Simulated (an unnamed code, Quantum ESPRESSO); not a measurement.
# NaI (Fm-3m): Raman and infrared activity, part 3 of 3

Aim: Raman and infrared lines of NaI (Fm-3m).

Quantum ESPRESSO 8.0 development, patched; DFT LDA, scalar-relativistic, plane waves, PseudoDojo norm-conserving pseudopotentials.

So far, highest optical zone-centre mode (no LO-TO term) (cm⁻¹): step 6 (zone-centre analysis) 130; step 7 (ASR crystal) 130. The relaxed cell has a = 6.262 Å (conventional setting).

## (8) Sum rules set otherwise (asr no)

Without the rule the raw error of the acoustic modes shows.

dynmat.in

```
&INPUT
  fildyn = 'g.dyn'
  asr    = 'no'
  fileig = 'dynmat.eig'
  lperm  = .true.
/
```

The run is started by

```console
$ dynmat.x -in dynmat.in > dynmat.out
```

The log of the run:

```text
[banner, memory and clock lines left out]
Program DYNMAT v.8.0dev

     Reading Dynamical Matrix from file g.dyn
     ...Force constants read
     ...epsilon and Z* read
     ...Raman cross sections read
     A direction for q was not specified:TO-LO splitting will be absent

     Polarizability (A^3 units)
     multiply by 0.532180 for Clausius-Mossotti correction (not under assume_isolated = 'mt')
        12.884640    0.000000   -0.000000
         0.000000   12.884640    0.000000
        -0.000000    0.000000   12.884640

     IR activities are in (D/A)^2/amu units

# mode   [cm-1]    [THz]      IR
    1      3.59    0.1076    0.0000
    2      3.59    0.1076    0.0000
    3      3.59    0.1076    0.0000
    4    130.60    3.9153    1.6154
    5    130.60    3.9153    1.6154
    6    130.60    3.9153    1.6154

Electronic dielectric permittivity tensor (relative, adimensional)
         3.637185    0.000000   -0.000000
         0.000000    3.637185    0.000000
        -0.000000    0.000000    3.637185

 ... with zone-center polar mode contributions
         6.927120    0.000000    0.000000
         0.000000    6.927120    0.000000
         0.000000    0.000000    6.927120
```

This step gave:

```yaml
highest_optical_zone_centre_mode_no_lo_to_term: 130.6 cm⁻¹
lowest_optical_zone_centre_mode: 130.6 cm⁻¹
mean_static_dielectric_constant: 6.927
```

Zone-centre frequencies as printed; negative means imaginary. Modes:

```tsv
mode	frequency (cm⁻¹)
1	3.59
2	3.59
3	3.59
4	130.6
5	130.6
6	130.6
```

Against the first rule no mode moves by more than 3.6 cm⁻¹.

## (9) The LO-TO splitting (1 0 0)

A longitudinal polar mode sets up a macroscopic field that stiffens it; the term hangs on the direction from which q goes to zero.

dynmat.in

```
&INPUT
  fildyn = 'g.dyn'
  asr    = 'simple'
  fileig = 'dynmat.eig'
  q(1)   = 1.0
  q(2)   = 0.0
  q(3)   = 0.0
/
```

The run is started by

```console
$ dynmat.x -in dynmat.in > dynmat.out
```

The log of the run:

```text
[banner, memory and clock lines left out]
Program DYNMAT v.8.0dev

     Reading Dynamical Matrix from file g.dyn
     ...Force constants read
     ...epsilon and Z* read
     ...Raman cross sections read

     Polarizability (A^3 units)
     multiply by 0.532180 for Clausius-Mossotti correction (not under assume_isolated = 'mt')
        12.884640    0.000000   -0.000000
         0.000000   12.884640    0.000000
        -0.000000    0.000000   12.884640

     IR activities are in (D/A)^2/amu units

# mode   [cm-1]    [THz]      IR
    1     -0.00   -0.0000    0.0000
    2      0.00    0.0000    0.0000
    3      0.00    0.0000    0.0000
    4    130.33    3.9072    1.6160
    5    130.33    3.9072    1.6160
    6    180.06    5.3979    1.6160
```

Read from the output:

```
highest mode moved by the LO-TO term : 180.1 cm⁻¹
```

Zone-centre frequencies as printed; negative means imaginary. Modes:

```tsv
mode	frequency (cm⁻¹)
1	0
2	0
3	0
4	130.3
5	130.3
6	180.1
```

The field moves one mode, from 130 to 180 cm⁻¹; the others stay.

## (10) Cross-check with the unnamed code

The same cell goes through another code at the same cutoff. The files are of one family, but the unnamed code's library holds files of its own making for some heavy elements, so those for I may differ. Its k mesh is centred on Γ.

This step: DFT LDA, scalar-relativistic, plane waves, norm-conserving pseudopotentials of its library (PseudoDojo's, some remade) (unnamed code).

input.yaml

```yaml
crystal:
  lattice:
    - [-3.1311497024, 0.0, 3.1311497024]
    - [0.0, 3.1311497024, 3.1311497024]
    - [-3.1311497024, 3.1311497024, 0.0]
  atoms:
    - { symbol: Na, position: [0.0, 0.0, 0.0] }
    - { symbol: I, position: [0.5, 0.5, 0.5] }
kpoints:
  mp_grid: { grid: [8, 8, 8] }
hamiltonian:
  xc: lda
  pseudopotentials: { kind: nc, accuracy: standard }
scf:
  occupations: { method: fixed }
output:
  eigenvalues: true
basis:
  ecutwfc: 1197.301
phonons:
  method: dfpt
  dielectric: true
  rigid_motions: translations
  raman: true
```

The run is started by

```console
$ dft run input.yaml --threads 4 --pin off --max-ram 8192MiB --backend cpu --events-out ev --progress --plain --runs-dir out
```

The log of the run:

```text
Engine: dft, x86_64-unknown-linux-gnu
Pseudopotentials: kind: nc
Pseudopotential: Na, nc, valence charge 9, recommended cutoff 1197.300995 eV (normal), Na.nc.paw (PseudoDojo's, or run here from an input of PseudoDojo's; its table is named by hamiltonian.pseudopotentials.accuracy)
Pseudopotential: I, nc, valence charge 7, recommended cutoff 952.398519 eV (normal), I.nc.paw (PseudoDojo's, or run here from an input of PseudoDojo's; its table is named by hamiltonian.pseudopotentials.accuracy)
Functional definition: SPW92
  exchange = slater_x
  correlation = pw_c
Crystal: 2 atoms, lattice volume = 61.396 Å³
Basis set: ecut = 1197.301 eV, 5817 PW (Γ), exchange–correlation on 100×100×100 points (8 copies of the dense FFT grid, shifted against one another)
Bands: 12, of which v1, the nominal top of the filled ones, is band 8 counted from 1 (7 counted from 0)
Symmetry: 48 space group operations
k-points: 59 of 512 (irreducible under 8 space group operations, time reversal used)
Non-local potential: Na, projectors of the file, l = 0: 2, l = 1: 2
Non-local potential: I, projectors of the file, l = 0: 2, l = 1: 2, l = 2: 2, l = 3: 2
Initial density: superposition of atomic densities (chi_scale 0.1, normalization cell, long waves kept (reshape's long-wave potential 0.00 eV rms))
Initial wavefunctions: pseudopotential atomic-orbital guess
Functional: x = slater, c = lda
SCF iter   1: F=—  HF=-1598.625399 eV  |F-HF|=—  |Δ(HF+E_count)|=         —  Δρ=5.52e-2  dr2=1.26e0  ethr=3.10e-3  ⟨swp⟩=5.0  Hψ=3657  notcnv=0  defer=101
preconditioner: auto → none  [insulator: Δε(μ)=3.045 eV  Ē_g=10.397 eV  n_scr=14 (ndim 8)  ℏωp=13.4 eV  f_vac=0.000  ε∞_Penn≈2.7]
SCF iter   2: F=—  HF=-1597.973844 eV  |F-HF|=—  |Δ(HF+E_count)|=   6.52e-1  Δρ=1.02e-2  dr2=5.35e-2  ethr=3.10e-3  ⟨swp⟩=2.9  Hψ=1888  notcnv=0  defer=108
SCF iter   3: F=—  HF=-1597.948729 eV  |F-HF|=—  |Δ(HF+E_count)|=   2.51e-2  Δρ=4.93e-3  dr2=5.44e-3  ethr=3.35e-4  ⟨swp⟩=2.2  Hψ=1232  notcnv=0  defer=112
SCF iter   4: F=—  HF=-1597.946908 eV  |F-HF|=—  |Δ(HF+E_count)|=   1.82e-3  Δρ=4.02e-4  dr2=1.21e-4  ethr=3.40e-5  ⟨swp⟩=3.0  Hψ=1272  notcnv=0  defer=112
SCF iter   5: F=—  HF=-1597.946899 eV  |F-HF|=—  |Δ(HF+E_count)|=   9.29e-6  Δρ=9.37e-5  dr2=2.81e-6  ethr=7.59e-7  ⟨swp⟩=2.0  Hψ=922  notcnv=0  defer=112
SCF iter   6: F=—  HF=-1597.946899 eV  |F-HF|=—  |Δ(HF+E_count)|=   1.02e-7  Δρ=1.26e-5  dr2=5.27e-8  ethr=1.75e-8  ⟨swp⟩=2.3  Hψ=1136  notcnv=0  defer=80
SCF iter   7: F=—  HF=-1597.946875 eV  |F-HF|=—  |Δ(HF+E_count)|=   2.43e-5  Δρ=1.77e-6  dr2=5.61e-10  ethr=3.29e-10  ⟨swp⟩=2.6  Hψ=1202  notcnv=0  defer=2
SCF iter   8: F=-1597.946875 eV  HF=-1597.946875 eV  |F-HF|=4.55e-13  |Δ(HF+E_count)|=  5.68e-11  Δρ=6.77e-8  dr2=1.36e-12  ethr=1.00e-12  ⟨swp⟩=9.2  Hψ=4860  notcnv=0
SCF 1 converged in 8 iterations: F = -1597.946875 eV  dr2 = 1.36e-12
DFPT response loops at Γ: preconditioner auto → none (the input reference at scf.mixing.eps_inf says where Resta's filter doesn't serve); β = 0.50; Broyden in place of MSR1
── the response to a field inside a basis, on 8×8×8 k-points: an SCF that follows is theirs, and a resumed run solves both again ──
Bands: 9, of which v1, the nominal top of the filled ones, is band 8 counted from 1 (7 counted from 0)
k-points: 60
Initial density: handed on by an earlier stage of this run
Initial wavefunctions: pseudopotential atomic-orbital guess (no wavefunctions were taken with the density)
Eigensolver: Dense (60 Hₖ)
SCF iter   1: F=—  HF=-1597.944890 eV  |F-HF|=—  |Δ(HF+E_count)|=         —  Δρ=5.83e-5  dr2=3.04e-7  ethr=1.00e-1
preconditioner: auto → none  [insulator: Δε(μ)=3.723 eV  Ē_g=9.047 eV  n_scr=14 (ndim 8)  ℏωp=13.4 eV  f_vac=0.000  ε∞_Penn≈3.2]
SCF iter   2: F=—  HF=-1597.944890 eV  |F-HF|=—  |Δ(HF+E_count)|=   4.43e-7  Δρ=2.90e-5  dr2=6.99e-8  ethr=1.90e-9
SCF iter   3: F=—  HF=-1597.944890 eV  |F-HF|=—  |Δ(HF+E_count)|=   1.58e-7  Δρ=1.85e-6  dr2=1.41e-9  ethr=4.37e-10
SCF iter   4: F=-1597.944890 eV  HF=-1597.944890 eV  |F-HF|=4.77e-12  |Δ(HF+E_count)|=  4.14e-11  Δρ=2.18e-7  dr2=6.65e-12  ethr=8.83e-12
SCF 1 converged in 4 iterations: F = -1597.944890 eV  dr2 = 6.65e-12
DFPT response loops at Γ: mixed as the last ones told, above
DFPT response loops at Γ: mixed as the last ones told, above
SCF converged after 8 iterations
Free energy (F): -1597.946875 eV
Harris-Foulkes:  -1597.946875 eV  (|F-HF|=4.55e-13)
Internal energy: -1597.946875 eV  (E = F + TS)
E sigma→0 (E₀):  -1597.946875 eV
Fermi energy:    2.376223 eV
--- Per-component energies (eV) ---
  E_band       = -224.658800
  E_kinetic    = 842.151260
  E_local      = -1523.829848  (includes V_loc(G=0)·N_el)
  E_nonlocal   = -348.864813
  E_hartree    = 566.441130
  E_xc         = -290.718742
  E_vxc        = -326.997678  (∫ρ·V_xc dr)
  E_ewald      = -843.125862
  E_smearing   = -0.000000  (= −TS)
  E_closure    = 0.000000  (closes the sum)
  Σ components = -1597.946875   (vs F -1597.946875, Δ=0.00e0)
--- Band table (eV; the first three rows and the last of 59) ---
  k-point 0: bands = [... 4 lower, -9.0316, 2.3762, 2.3762, 2.3762, 5.9884, 10.2207, 10.2207, 10.2207]
  k-point 1: bands = [... 4 lower, -8.9753, 1.8078, 2.3198, 2.3198, 6.5765, 9.8298, 10.3960, 10.3960]
  k-point 2: bands = [... 4 lower, -8.8327, 0.8144, 2.1911, 2.1911, 7.2880, 9.9503, 10.3145, 10.3145]
  k-point 58: bands = [... 4 lower, -8.5142, 0.0804, 1.4703, 1.4703, 6.7137, 7.5879, 12.6427, 13.9943]
--- Phonons (Γ-DFPT): 2 representative perturbations + reference, on 59 of 512 k-points (Σ response iterations 6) ---
  k mesh reduced under 8 symmetry operations, with k and −k counted as one. Each operation leaves every solved perturbation unchanged. A smaller set is not considered because the run solves the response to a homogeneous field
  ASR residual: 2.995e-5 → 0.000e0 eV/Å²; symmetrization residual: 1.886e-6 eV/Å²
  ASR residual per site (eV/Å²): 3.00e-5 2.54e-5
  Γ frequencies (cm⁻¹): 0.00 0.00 0.00 130.34 130.34 130.34
  ε∞ (high-frequency dielectric tensor):
        3.636084    -0.000000     0.000000
       -0.000000     3.636084    -0.000000
        0.000000    -0.000000     3.636084
  ε⁰ (static dielectric tensor: ions relaxed, cell fixed):
        6.936675    -0.000000     0.000000
       -0.000000     6.936675     0.000000
        0.000000     0.000000     6.936675
  ε⁰ − ε∞ (ionic part):
        3.300591    -0.000000     0.000000
       -0.000000     3.300591     0.000000
        0.000000     0.000000     3.300591
  softest optical mode at Γ: 130.34 cm⁻¹; the repairs (sum rule, projections) moved no ω² at Γ by more than (0.70 cm⁻¹)²
  Born effective charges Z* (e; rows j = field, columns β = displacement):
    site 0:
         1.16697   -0.00000    0.00000
        -0.00000    1.16697   -0.00000
         0.00000    0.00000    1.16697
    site 1:
        -1.16697    0.00000   -0.00000
         0.00000   -1.16697    0.00000
        -0.00000   -0.00000   -1.16697
  Z* charge neutrality: 8.056e-5 e pre-enforcement
  solved inside a basis spanned on kpoints, on 8×8×8 k-points transformed towards the longest dipole: ε∞ is read to err by 8.1e-3, Z* by 9.6e-3 e (field_mesh: kpoints solves on kpoints); Z* is corrected for what the basis lacks
  Raman tensors (in the event stream and the table raman_tensors.tsv): an entry may err by 1.3e-3 Å², one of the second-order susceptibility by 4.0e-20 pm/V (basis, points and sum rule); their sum over the sites missed zero by 8.188e-21 Å² ahead of its enforcement
  optical modes at Γ without the LO–TO term, one row a degenerate level:
      ω (cm⁻¹)  modes    IR ((D/Å)²/amu)  static Raman (Å⁴/amu)  depolarisation
        130.34      3             4.8425                 0.0000               —
  optical modes at Γ + LO–TO along q̂ = [1.0000, 0.0000, 0.0000]:
      ω (cm⁻¹)  modes    IR ((D/Å)²/amu)  static Raman (Å⁴/amu)  depolarisation
        130.34      2             3.2284                 0.0000               —
        180.03      1             1.6142                 0.0000               —
  optical modes at Γ + LO–TO along q̂ = [0.0000, 1.0000, 0.0000]:
      ω (cm⁻¹)  modes    IR ((D/Å)²/amu)  static Raman (Å⁴/amu)  depolarisation
        130.34      2             3.2284                 0.0000               —
        180.03      1             1.6142                 0.0000               —
  optical modes at Γ + LO–TO along q̂ = [0.0000, 0.0000, 1.0000]:
      ω (cm⁻¹)  modes    IR ((D/Å)²/amu)  static Raman (Å⁴/amu)  depolarisation
        130.34      2             3.2284                 0.0000               —
        180.03      1             1.6142                 0.0000               —
```

Elapsed: 59 s, on 4 threads; peak memory 1.5 GiB; 3.8 min of CPU time.

Read from the output:

| Property | Result |
| --- | --- |
| sum-rule residual before enforcement | 3.00e-5 eV/Å² |
| miss of the charge sum rule | 8.06e-5 e |
| estimated error of the dielectric tensor | 0.008094 |
| estimated error of the Born charges | 0.009628 e |
| highest optical zone-centre mode (no LO-TO term) | 130.3 cm⁻¹ |
| lowest optical zone-centre mode | 130.3 cm⁻¹ |
| mean high-frequency dielectric constant | 3.636 |
| largest Born charge in size (third of the trace) | 1.167 e |
| mean static dielectric constant | 6.937 |
| highest mode moved by the LO-TO term | 180.0 cm⁻¹ |

Transverse modes. Infrared lines, with heights relative to the strongest:

```tsv
position (cm⁻¹)	label	IR intensity ((D/Å)²/amu), degenerate modes summed, relative
130	T1u	100
```

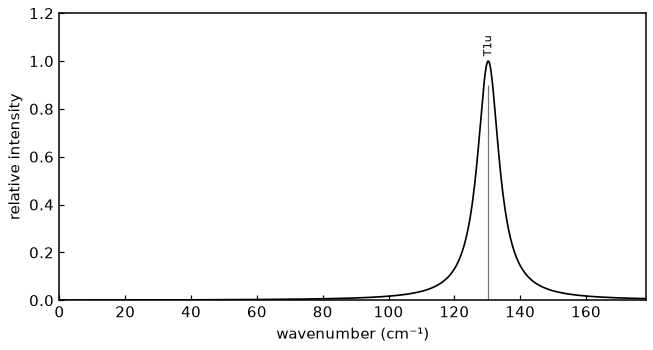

The infrared spectrum, broadened with Lorentzians of width 8 cm⁻¹; bars mark the lines.

## (11) The two compared: QE PseudoDojo and the unnamed code, library NC

Numbers from this step:

```yaml
root_mean_square_difference: 0.01 cm⁻¹
largest_difference: 0.01 cm⁻¹
```

Frequencies side by side, by row:

```tsv
q (reciprocal lattice)	mode	QE PseudoDojo (cm⁻¹)	unnamed code, library NC (cm⁻¹)
0 0 0	1	0	0
0 0 0	2	0	0
0 0 0	3	0	0
0 0 0	4	130.3	130.3
0 0 0	5	130.3	130.3
0 0 0	6	130.3	130.3
```

The two runs side by side. Further quantities:

```tsv
quantity	QE PseudoDojo	unnamed code, library NC
mean ε∞	3.637	3.636
largest Born charge in size (e; the first before, the second after the charge sum rule)	1.168	1.167
summed IR intensity ((D/Å)²/amu)	4.848	4.843
```

At the zone centre the largest difference (acoustic modes at Γ apart) is 0.008 % of the highest mode.

## (12) What came out

```json
{
 "space group after relaxation": "Fm-3m",
 "volume per atom": "30.7 Å³",
 "gap on the k-mesh": "3.61 eV",
 "highest optical zone-centre mode (no LO-TO term)": "130.3 cm⁻¹",
 "highest mode moved by the LO-TO term": "180.1 cm⁻¹",
 "mean high-frequency dielectric constant": "3.64",
 "largest Born charge in size (third of the trace)": "1.17 e",
 "mean static dielectric constant": "6.94",
 "imaginary optical modes at the zone centre (no q mesh in this session)": "none",
 "largest difference from the unnamed code, library NC": "0.01 cm⁻¹"
}
```

**Reading.** No mode is Raman active in this structure; the strongest infrared line lies at 130 cm⁻¹. At the LDA level the optical modes of NaI (Fm-3m) at the zone centre (no LO-TO term) lie at 130 cm⁻¹. Along the directions run, the highest mode that the macroscopic field moves lies at 180 cm⁻¹. Lattice motion raises the mean dielectric constant from 3.637 to 6.942. The Born charge of I is -1.168 e against a formal charge of -1, somewhat above it. The Lyddane-Sachs-Teller relation holds: (ωLO/ωTO)² is 1.91 and ε₀/ε∞ is 1.91. QE PseudoDojo and the unnamed code, library NC agree to 0.01 cm⁻¹ (0.008 % of the highest mode compared) on all solved modes but the acoustic ones at Γ, without the LO-TO term. These are harmonic frequencies at zero temperature: anharmonic shifts and linewidths and thermal expansion are left out. Spin-orbit coupling is left out, which can matter for the heavy elements here. The build is a development version in which the Raman tensors of release 7.5 are mended; dynmat.x leaves out the electro-optic term of LO lines.

[Host names and launcher messages were left out of these logs when they were recorded.]

[Logs are printed without paths, hosts, clocks, repeated set-up lines and the standing remarks that a program may print on its own settings, such as how far it seeks lower states.]

[Hosts, paths, dates, database ids (printed as entryN), source tags and the programs' standing remarks are cut or masked in the printed files.]
